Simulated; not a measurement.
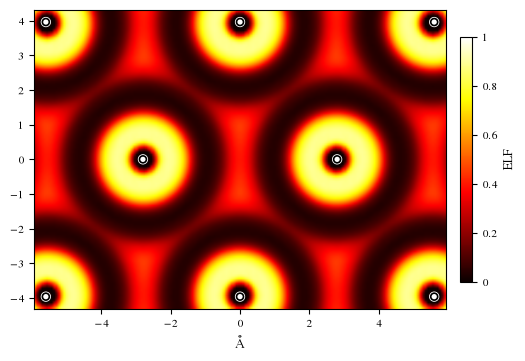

Rb. Electron localisation function on the (110) plane of the conventional cell. Circles mark the nuclei in the plane (Rb).

Space group Im-3m.

Method: Kohn-Sham DFT of a periodic cell, PBE, PseudoDojo standard.

```yaml
crystal:
  lattice:
    - [5.60500, 0.00000, 0.00000]
    - [0.00000, 5.60500, 0.00000]
    - [0.00000, 0.00000, 5.60500]
  atoms:
    - { symbol: Rb, position: [0.00000, 0.00000, 0.00000] }
    - { symbol: Rb, position: [0.50000, 0.50000, 0.50000] }
```

> What do the fields say about this system?

The plane passes through Rb nuclei. Rb–Rb (4.85 Å): the ELF is about 0.15 at the midpoint; no localised pair shows between them. The features right at Rb lie inside the core regions, where the map follows smoothed inner orbitals and isn't to be read closely.

The PBE band structure behind this took 2 s of wall time on 2 threads of Intel Xeon Platinum 8488C (Sapphire Rapids), with a peak memory of 0.4 GiB. The host was shared, so the time is rough. The program was a development build.
